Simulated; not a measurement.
Geometry relaxation, with input and output: SiHF$_{3}$

System: SiHF$_{3}$.
Method: RKS PBE0-D4/def2-TZVP.

Figures and captions count atoms from 1; the log counts them from 0 in places.

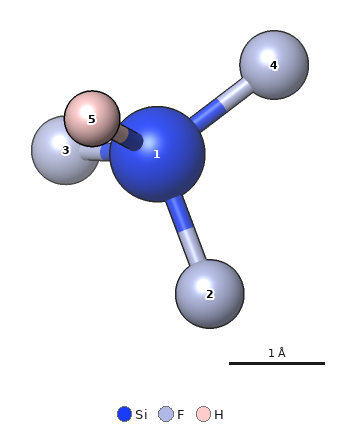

The starting structure (ball-and-stick view, seen at a tilt; atoms are numbered from 1 in the order of the input). Bond lengths as drawn: F–Si 1.58 Å and H–Si 1.46 Å.

Input:
```yaml
crystal:
  periodic: [false, false, false]
  atoms:
    - {symbol: Si, position_ang: [-0.932965, -1.779603, -0.157867]}
    - {symbol: F, position_ang: [-2.052692, -2.888926, -0.165432]}
    - {symbol: F, position_ang: [-0.956202, -1.101113, 1.263681]}
    - {symbol: F, position_ang: [-1.338869, -0.697467, -1.228130]}
    - {symbol: H, position_ang: [0.363025, -2.379348, -0.454128]}
basis:
  gaussian: {orbitals: def2-TZVP}
hamiltonian: {xc: pbe0, dispersion: d4}
relax: {f_tol: 0.005, max_steps: 200}
```

Run on 8 threads of Arm Neoverse N1, 23 GiB of memory available, shared host.

Launch command:
```bash
dft run in.yaml --threads 8 --pin off --events-out ev --progress --plain --max-ram 19148MiB
```

Output:
```
Functional definition: PBE0
  name "PBE0"
  cite "Adamo & Barone, J. Chem. Phys. 110, 6158 (1999) doi:10.1063/1.478522"
  cite "Perdew, Burke & Ernzerhof, Phys. Rev. Lett. 77, 3865 (1996) doi:10.1103/PhysRevLett.77.3865"
  parent pbe
  parameter a = 0.25
  parameter kappa = 0.804
  parameter beta = 0.06672455060314922
  exchange = (1 - a)*pbe_x(kappa = kappa, mu = beta*pi^2/3) + a*exact_x
  correlation = pbe_c(beta = beta)
780 factors; their error is unknown
mean field evaluation 1: about -16039.6291 eV, gradient 5.0e1 eV
mean field evaluation 2: about -16035.7786 eV, gradient 7.4e1 eV
mean field evaluation 4: about -16042.8612 eV, gradient 4.2e-1 eV
mean field evaluation 8: about -16042.9277 eV, gradient 4.7e-3 eV
mean field -16042.92771687 eV, -589.5667193079 hartree, gradient 3.4e-5 eV, S^2 0.000000; 0 other end points of the search recorded, 0 dependent functions left out
the calculation of the forces begins
reference -16042.92773757 eV, -589.5667200688 hartree; 21, 21 occupied and 115, 115 virtual orbitals, 780 factors
relax step   1: F+E_penalty+E_count = -16042.98660672 eV  Δ(F+E_penalty+E_count) = +0.000e0 eV  max|allowed force component| = 4.209e-1 eV/Å  Δτ_max = 0.0000 Å  (22 SCF iters, accepted)
these checks for a lower state are left out or cut short: starts, cluster_reference, orbital_swaps, neighbouring_geometries, increment
780 factors; their error is unknown
mean field evaluation 16: about -16042.9313 eV, gradient 1.3e-1 eV
mean field -16042.93128959 eV, -589.5668506031 hartree, gradient 2.3e-5 eV, S^2 0.000000; 0 other end points of the search recorded, 0 dependent functions left out
the calculation of the forces begins
reference -16042.93131032 eV, -589.5668513648 hartree; 21, 21 occupied and 115, 115 virtual orbitals, 780 factors
relax step   2: F+E_penalty+E_count = -16042.99017358 eV  Δ(F+E_penalty+E_count) = -3.567e-3 eV  max|allowed force component| = 2.306e-1 eV/Å  Δτ_max = 0.0094 Å  (26 SCF iters, accepted)
these checks for a lower state are left out or cut short: starts, cluster_reference, orbital_swaps, neighbouring_geometries, increment
780 factors; their error is unknown
mean field -16042.93250339 eV, -589.5668952093 hartree, gradient 2.3e-5 eV, S^2 0.000000; 0 other end points of the search recorded, 0 dependent functions left out
the calculation of the forces begins
reference -16042.93252412 eV, -589.5668959713 hartree; 21, 21 occupied and 115, 115 virtual orbitals, 780 factors
relax step   3: F+E_penalty+E_count = -16042.99138652 eV  Δ(F+E_penalty+E_count) = -1.213e-3 eV  max|allowed force component| = 2.786e-2 eV/Å  Δτ_max = 0.0075 Å  (26 SCF iters, accepted)
these checks for a lower state are left out or cut short: starts, cluster_reference, orbital_swaps, neighbouring_geometries, increment
780 factors; their error is unknown
mean field -16042.93253489 eV, -589.5668963668 hartree, gradient 8.4e-5 eV, S^2 0.000000; 0 other end points of the search recorded, 0 dependent functions left out
the calculation of the forces begins
reference -16042.93255563 eV, -589.5668971290 hartree; 21, 21 occupied and 115, 115 virtual orbitals, 780 factors
relax step   4: F+E_penalty+E_count = -16042.99141661 eV  Δ(F+E_penalty+E_count) = -3.009e-5 eV  max|allowed force component| = 1.963e-3 eV/Å  Δτ_max = 0.0015 Å  (17 SCF iters, accepted)
780 factors; their error is unknown
mean field evaluation 32: about -16042.8659 eV, gradient 1.3e-1 eV
```

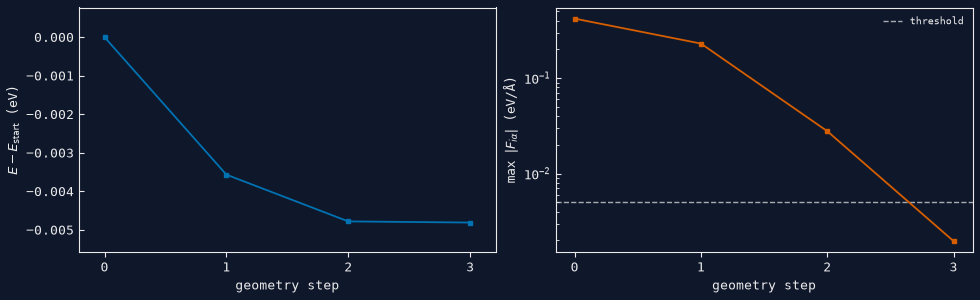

Progress of the relaxation, step by step (the first geometry is step 0 here and step 1 in the log).

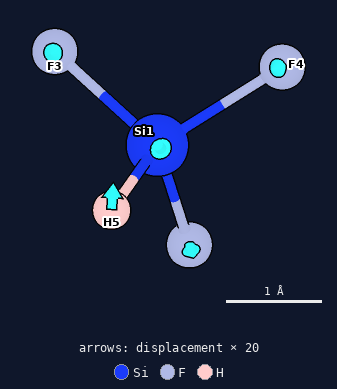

The starting structure with the displacements as teal arrows, magnified 20 times (ball-and-stick view, seen at a tilt). The two geometries are laid on each other by the best rigid fit. The energy falls by 0.005 eV in 3 geometry steps. The largest force component goes from 0.42 to 0.002 eV/Å. The largest moves after the best rigid fit, 0.015 Å, are those of Si1 and H5. Largest moves by element: H 0.015 Å, Si 0.015 Å, F 0.012 Å. (Atoms are counted from 1 in the order of the input.)

```
mean field -16042.93253489 eV, -589.5668963668 hartree, gradient 8.4e-5 eV, S^2 0.000000; 1 other end points of the search recorded, 0 dependent functions left out
the calculation of the forces begins
reference -16042.93255563 eV, -589.5668971290 hartree; 21, 21 occupied and 115, 115 virtual orbitals, 780 factors
Total energy: -16042.99143735 eV, -589.5690609923 hartree
Atom 0 at    -0.947064    -1.785411    -0.156590 Å, force     0.001963    -0.001254    -0.000499 eV/Å
Atom 1 at    -2.060225    -2.896640    -0.165592 Å, force    -0.000223    -0.000380    -0.000032 eV/Å
Atom 2 at    -0.945091    -1.101539     1.259866 Å, force    -0.000052     0.000489     0.000295 eV/Å
Atom 3 at    -1.327297    -0.698511    -1.228087 Å, force    -0.000118     0.000551    -0.000102 eV/Å
Atom 4 at     0.361974    -2.364355    -0.451474 Å, force    -0.001570     0.000594     0.000339 eV/Å
Dipole moment:     0.245285    -0.108445    -0.055249 e Å
```

Trajectory as extended XYZ (Å, eV, eV/Å), 4 frames, from step=1 to step=4:
```
5
Properties=species:S:1:pos:R:3:forces:R:3 step=1 energy=-16042.98661
Si   -0.9330   -1.7796   -0.1579   -0.4209  -0.0288   0.0646
F    -2.0527   -2.8889   -0.1654    0.0843   0.0113  -0.0116
F    -0.9562   -1.1011    1.2637    0.1152  -0.0116  -0.1034
F    -1.3389   -0.6975   -1.2281    0.1380  -0.0344   0.0529
H     0.3630   -2.3793   -0.4541    0.0833   0.0635  -0.0024
5
Properties=species:S:1:pos:R:3:forces:R:3 step=2 energy=-16042.99017
Si   -0.9398   -1.7830   -0.1574   -0.2306  -0.0229   0.0347
F    -2.0587   -2.8920   -0.1650    0.0733   0.0219  -0.0081
F    -0.9504   -1.1024    1.2622    0.0577  -0.0063  -0.0596
F    -1.3330   -0.6989   -1.2289    0.0711  -0.0197   0.0329
H     0.3642   -2.3701   -0.4528    0.0284   0.0270   0.0000
5
Properties=species:S:1:pos:R:3:forces:R:3 step=3 energy=-16042.99139
Si   -0.9469   -1.7854   -0.1566   -0.0126   0.0047   0.0027
F    -2.0597   -2.8966   -0.1657   -0.0103  -0.0087   0.0002
F    -0.9448   -1.1018    1.2597   -0.0011   0.0065   0.0108
F    -1.3269   -0.6988   -1.2281   -0.0039   0.0094  -0.0074
H     0.3606   -2.3638   -0.4512    0.0279  -0.0120  -0.0062
5
Properties=species:S:1:pos:R:3:forces:R:3 step=4 energy=-16042.99142
Si   -0.9471   -1.7854   -0.1566    0.0020  -0.0013  -0.0005
F    -2.0602   -2.8966   -0.1656   -0.0002  -0.0004   0.0000
F    -0.9451   -1.1015    1.2599   -0.0001   0.0005   0.0003
F    -1.3273   -0.6985   -1.2281   -0.0001   0.0006  -0.0001
H     0.3620   -2.3644   -0.4515   -0.0016   0.0006   0.0003
```

Key numbers:

| quantity | value |
| --- | --- |
| outcome | converged |
| total energy | −16042.9914 eV |
| mean-field energy | −16042.9326 eV |
| dispersion energy | −0.0589 eV |
| SCF solution under orbital rotations | stable |
| largest force (length of the vector) at the end | 0.002 eV/Å |
| dipole moment | 1.32 D |
| wall time | 4.1 s (CPU time 27 s) |
| peak memory | 0.53 GiB |
